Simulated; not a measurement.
# ⁴³Ca MAS NMR of CaClF at two fields

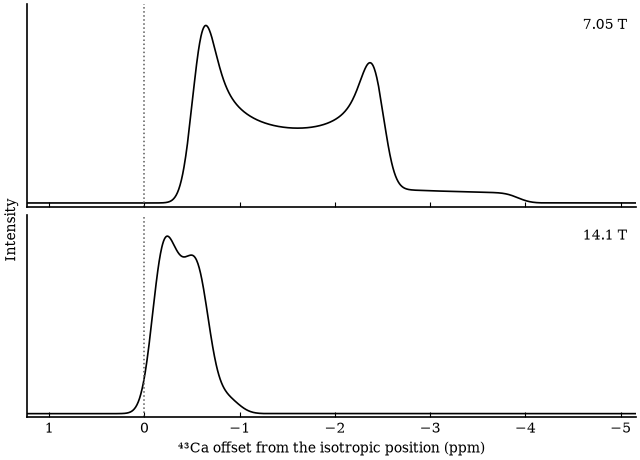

CaClF (space group P4/nmm, No. 129). The field gradients at the nuclei come from a PBE calculation by the program. ⁴³Ca has spin 7/2. Drawn is its central transition under fast spinning, to second order in the quadrupolar coupling, with 0.25 ppm of broadening; dotted lines mark the isotropic shift.

| site | neighbours | atoms in the computed cell | C_Q (MHz) | η |
| --- | --- | --- | --- | --- |
| Ca | four F and five Cl at 2.36 to 3.05 Å | 2 | 0.50 | 0.00 |

The steps and horns of the line aren't separate sites; they belong to crystallites turned differently against the field. The second-order effect pulls the line to the right of its isotropic position, the centre of gravity of Ca by 1.6 ppm at 7.05 T and by 0.4 ppm at 14.1 T. In ppm it falls with the square of the field, so the width shrinks by the same factor, 4.0.

The run (SCF and fields at the nuclei, PBE, CaClF, 6 atoms, k-mesh 5×5×3, cutoff 420 eV) took 1.2 s on 2 threads of Arm Neoverse V2, shared host.
